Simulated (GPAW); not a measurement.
# AlAs (F-43m): refractive index against wavelength

The refractive index of AlAs (F-43m) below the direct gap (2.06 eV on the mesh) is read from one computed spectrum, n = √(Re ε).

The structure is cubic, space group F-43m (No. 216). The conventional cell has a = 5.661 Å, b = 5.661 Å, c = 5.661 Å, α = 90.00°, β = 90.00°, γ = 90.00°. As on site c is surrounded by 4 Al at 2.45 Å. Around Al on site a lie 4 As at 2.45 Å.

Method: GPAW 26.7.0, PBE, RPA, k-mesh 11×11×11, local fields up to 50 eV, Lorentzian half width 0.12 eV.

Launch of the response step: `OMP_NUM_THREADS=1 python df.py`. The run took 81 s, its band step included, on 1 thread of Arm Neoverse V1 (shared host).

```tsv
wavelength (nm)	photon energy E (eV)	n
3000	0.413	2.9824
2000	0.620	2.9986
1550	0.800	3.0187
1310	0.946	3.0395
1064	1.165	3.0793
850	1.459	?
```

In the single-oscillator model n² − 1 = E₀E_d/(E₀² − E²), so 1/(n² − 1) = E₀/E_d − E²/(E₀E_d) is linear in E².

Working, on the rows shown:

| x = E² (eV²) | y = 1/(n² − 1) |
| --- | --- |
| 0.170801 | 0.126667 |
| 0.384302 | 0.125131 |
| 0.639837 | 0.123266 |
| 0.895757 | 0.12138 |
| 1.35784 | 0.117895 |

Means: x̄ = 0.68971, ȳ = 0.12287. Σ(x − x̄)(y − ȳ) = -0.006311, Σ(x − x̄)² = 0.8539. Slope = -0.006311 / 0.8539 = -0.007391; intercept = ȳ − slope · x̄ = 0.12797. Turned back into n, the line misses the rows shown by at most 0.0004.

Problem. Fill in the last column of the withheld row.

Solution. At x = 2.1276 the line gives y = 0.11224, that is 3.1479. The run gave 3.1531, so the extrapolation is off by 0.0052, 3 % of the range in the table.

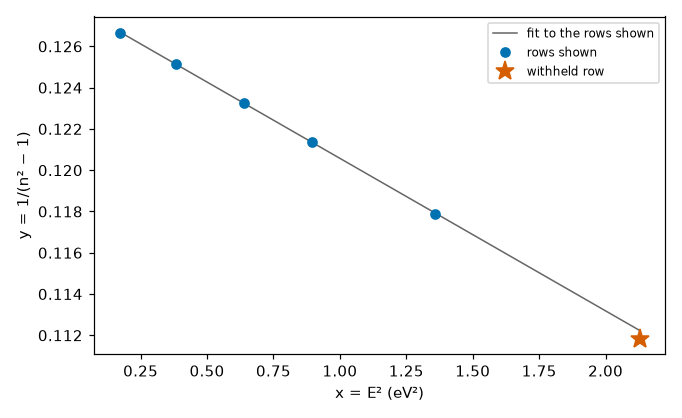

Refitted with all rows, the slope is -0.007581 and the intercept 0.12807. These give E₀ = √(intercept/−slope) = 4.11 eV and E_d = E₀/intercept = 32.1 eV; E₀ is 2.0 times the direct gap. The electronic limit at long wavelengths, without lattice vibrations, is n = √(1 + 1/intercept) = 2.968. Excitons are left out; PBE gaps are as a rule too small. The values come from a sum over the points of one k-mesh and carry its error, which grows as the direct gap shrinks. Spin-orbit coupling is left out.

[Logs are printed without paths, hosts, clocks, repeated set-up lines and the standing remarks that a program may print on its own settings, such as how far it seeks lower states.]
